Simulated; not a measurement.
## Run report: CH$_{5}$OSi (charge −1), single-point calculation

CH$_{5}$OSi, charge −1, computed with RKS PBE-D4/def2-TZVPPD.

The geometry comes from this level: PBE0-D4/def2-TZVPD.

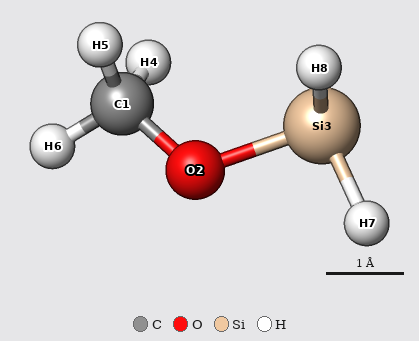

Fig. 1: The structure (ball-and-stick view, seen at a tilt; atoms are numbered from 1 in the order of the input). Bond lengths as drawn: C–H 1.10 to 1.11 Å, C–O 1.38 Å, H–Si 1.54 to 1.56 Å and O–Si 1.76 Å.

### The input
```yaml
crystal:
  periodic: [false, false, false]
  atoms:
    - {symbol: C, position_ang: [-0.796788, 1.194873, -0.170002]}
    - {symbol: O, position_ang: [-0.160970, 0.186547, 0.524644]}
    - {symbol: Si, position_ang: [0.639214, -1.055929, -0.423276]}
    - {symbol: H, position_ang: [-1.367735, 0.813819, -1.037839]}
    - {symbol: H, position_ang: [-0.090246, 1.949929, -0.563802]}
    - {symbol: H, position_ang: [-1.500125, 1.723508, 0.492245]}
    - {symbol: H, position_ang: [1.178156, -1.839896, 0.790259]}
    - {symbol: H, position_ang: [2.003077, -0.339119, -0.672924]}
basis:
  gaussian: {orbitals: "def2-TZVPPD.json"}
total_charge: -1
hamiltonian: {xc: pbe, dispersion: d4}
```

Hardware: 2 threads of Arm Neoverse V2, 95 GiB of memory available, shared host.

Launched with:
```bash
dft run in.yaml --threads 2 --pin off --events-out ev --progress --plain --max-ram 4352MiB
```

### Output
```
Functional definition: PBE
  name "PBE"
  cite "Perdew, Burke & Ernzerhof, Phys. Rev. Lett. 77, 3865 (1996) doi:10.1103/PhysRevLett.77.3865"
  parent pbe
  parameter kappa = 0.804
  parameter beta = 0.06672455060314922
  exchange = pbe_x(kappa = kappa, mu = beta*pi^2/3)
  correlation = pbe_c(beta = beta)
958 factors; their error is unknown
mean field evaluation 1: about -11034.7406 eV, gradient 2.8e1 eV
mean field evaluation 2: about -11034.0799 eV, gradient 3.3e1 eV
mean field evaluation 4: about -11037.1155 eV, gradient 3.5e0 eV
mean field evaluation 8: about -11037.1141 eV, gradient 5.0e-1 eV
mean field evaluation 16: about -11037.1144 eV, gradient 3.3e-5 eV
mean field -11037.11439215 eV, -405.6064726866 hartree, gradient 3.3e-5 eV, S^2 0.000000; 0 other end points of the search recorded, 0 dependent functions left out
reference -11037.11443999 eV, -405.6064744447 hartree; 17, 17 occupied and 193, 193 virtual orbitals, 958 factors
Total energy: -11037.27679968 eV, -405.6124410534 hartree
```

### Key numbers

| quantity | value |
| --- | --- |
| outcome | converged |
| total energy | −11037.2768 eV |
| mean-field energy | −11037.1144 eV |
| dispersion energy | −0.1624 eV |
| SCF solution under orbital rotations | stable |
| wall time | 2.1 s (CPU time 4.1 s) |
| peak memory | 0.21 GiB |
